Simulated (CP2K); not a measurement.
# GFN1-xTB run of CH3Cl (chloromethane)

What is the vertical ionisation energy of CH3Cl (chloromethane) at GFN1-xTB? 

Program for the calculation: CP2K 2026.2.

12 further runs of the same task are left out: 10 that didn't finish, 2 set aside as unsound or not needed.

**Measured values to compare with.**

NIST CCCBDB quotes, for the gas: vertical ionisation energy 11.29 eV.

How close the calculation comes is told below.

### Step 1. Starting point

The species is CH3Cl (5 atoms), meant as a singlet with charge 0. As SMILES, `CCl`. Geometry: relaxed at PBE0-D4/def2-TZVP.

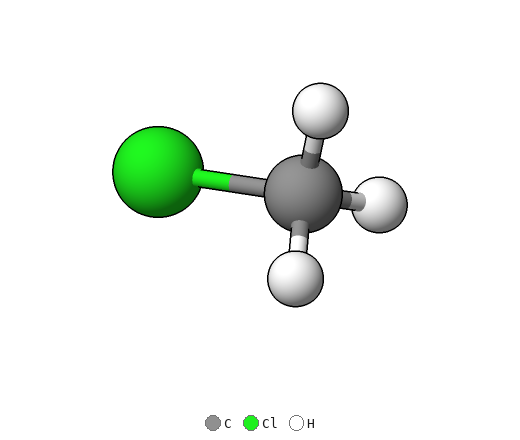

Viewed from a chosen angle; carbon grey, chlorine green, hydrogen white.

### Step 2. A single-point energy at GFN1-xTB

Contents of run.inp:

```
&GLOBAL
 PROJECT_NAME run
 RUN_TYPE ENERGY
 PRINT_LEVEL MEDIUM
&END

&FORCE_EVAL
 METHOD QS
 &DFT
  &QS
   METHOD XTB
   EPS_DEFAULT 1.0E-10
   &XTB
    GFN_TYPE 1
    CHECK_ATOMIC_CHARGES F
   &END
  &END
  &POISSON
   PERIODIC NONE
   POISSON_SOLVER ANALYTIC
  &END
  &SCF
   SCF_GUESS ATOMIC
   EPS_SCF 1.0E-06
   MAX_SCF 100
   &DIAGONALIZATION
    ALGORITHM STANDARD
   &END
   &MIXING
    METHOD DIRECT_P_MIXING
    ALPHA 0.4
   &END
  &END
  &PRINT
   &MOMENTS
    PERIODIC F
    REFERENCE COM
    MAX_MOMENT 1
   &END
   &MO ON
    ENERGIES T
    OCCUPATION_NUMBERS T
    NDIGITS 6
    &EACH
     QS_SCF 0
    &END
    ADD_LAST NUMERIC
   &END
   &HIRSHFELD OFF
   &END
  &END
 &END
 &SUBSYS
  &CELL
   ABC 18.3 17.7 17.6
   PERIODIC NONE
  &END
  &COORD
   C      8.734400     8.707850     8.789000
   Cl    10.324700     8.407050     8.065200
   H      8.570500     7.982450     9.582400
   H      7.975300     8.600750     8.017600
   H      8.721500     9.717550     9.192800
  &END
 &END
&END
```

Launch:

```bash
$ OMP_NUM_THREADS=1 cp2k.psmp -i run.inp > run.out 2>&1
```

What it wrote:

```text
CP2K| version string:                                       CP2K version 2026.2
[...]
 GLOBAL| Method name                                                        CP2K
[...]
 GLOBAL| Run type                                                         ENERGY
[...]
                             - Atoms:                                          5
[...]
                             - Spherical basis functions:                     19
[...]
 Number of electrons:                                                         14
[...]
     1 P_Mix/Diag. 0.40E+00    0.0     0.16724128        -7.9726571976 -7.97E+00
[...]
     8 DIIS/Diag.  0.18E-06    0.0     0.00000018        -7.9772457835 -2.38E-08
  *** SCF run converged in     8 steps ***
[...]
 TB_DIPOLE| Moment [Debye]         -1.34867605       0.25510193       0.61383677
 TB_DIPOLE| Derivative [a.u.]       0.00000000       0.00000000       0.00000000
[...]
 ENERGY| Total FORCE_EVAL ( QS ) energy [hartree]             -7.977245783473332
[...]
```

Wall time 0.3 s (1 thread of Arm Neoverse V1, shared host).

### Step 3. The doublet cation

Contents of calc.inp:

```
&GLOBAL
 PROJECT calc
 RUN_TYPE ENERGY
 PRINT_LEVEL MEDIUM
&END

&FORCE_EVAL
 METHOD QS
 &DFT
  CHARGE 1
  MULTIPLICITY 2
  SPIN_POLARIZED T
  ! Quickstep
  &QS
   METHOD XTB
   EPS_DEFAULT 1.0E-10
   &XTB
    GFN_TYPE 1
    CHECK_ATOMIC_CHARGES F
   &END
  &END
  ! isolated system
  &POISSON
   PERIODIC NONE
   POISSON_SOLVER ANALYTIC
  &END
  ! SCF settings
  &SCF
   SCF_GUESS ATOMIC
   EPS_SCF 1.0E-06
   MAX_SCF 40
   &OT
    MINIMIZER CG
    PRECONDITIONER FULL_SINGLE_INVERSE
   &END
   &OUTER_SCF
    EPS_SCF 1.0E-06
    MAX_SCF 10
   &END
  &END
  &PRINT
   &MOMENTS
    PERIODIC F
    REFERENCE COM
    MAX_MOMENT 1
   &END
   &MO_CUBES
    NLUMO 3
    NHOMO -1
    WRITE_CUBE F
   &END
   &HIRSHFELD OFF
   &END
  &END
 &END
 ! structure
 &SUBSYS
  &CELL
   ABC 18.3 17.7 17.6
   PERIODIC NONE
  &END
  &COORD
   C      8.734400     8.707850     8.789000
   Cl    10.324700     8.407050     8.065200
   H      8.570500     7.982450     9.582400
   H      7.975300     8.600750     8.017600
   H      8.721500     9.717550     9.192800
  &END
 &END
&END
```

Launch:

```bash
$ OMP_NUM_THREADS=1 cp2k.psmp -i calc.inp > calc.out 2>&1
```

What it wrote:

```text
CP2K| version string:                                       CP2K version 2026.2
[...]
 GLOBAL| Method name                                                        CP2K
[...]
 GLOBAL| Run type                                                         ENERGY
[...]
                             - Atoms:                                          5
[...]
                             - Spherical basis functions:                     19
[...]
 Number of electrons:                                                          7
[...]
     1 OT CG       0.80E-01    0.0     0.02017769        -7.3815609825 -7.38E+00
[...]
    39 OT CG       0.20E+00    0.0     0.00000069        -7.3915988356 -3.03E-11
  *** SCF run converged in    39 steps ***
[...]
 TB_DIPOLE| Moment [Debye]         -1.80961304       0.54968510       0.88640011
 TB_DIPOLE| Derivative [a.u.]       0.00000000       0.00000000       0.00000000
[...]
 ENERGY| Total FORCE_EVAL ( QS ) energy [hartree]             -7.391598835649256
[...]
```

It took 2.4 s on 1 thread of Arm Neoverse V1, shared host.

### Step 4. Outcome

At GFN1-xTB:

| quantity | value |
| --- | --- |
| singlet CH3Cl: total energy | -7.97725 Eh |
| singlet CH3Cl: dipole moment (from atomic charges alone) | 1.50 D |
| singlet CH3Cl: HOMO energy | -12.34 eV |
| singlet CH3Cl: dispersion energy | -2.18 kJ/mol |
| doublet cation: total energy | -7.39160 Eh |
| doublet cation: HOMO energy (highest over α and β) | -19.76 eV |
| doublet cation: dispersion energy | -2.18 kJ/mol |
| vertical ionisation energy (to the doublet cation) | 15.936 eV |

The vertical ionisation energy comes to 15.94 eV (367 kcal/mol). The measured vertical value is 11.29 eV (NIST CCCBDB): this level is 4.65 eV (41 %) too high. No empirical shift is applied, and without it xTB methods put this difference several eV too high. The dipole (singlet CH3Cl) comes from point charges on the atoms alone, without atomic dipoles, so it is partial.
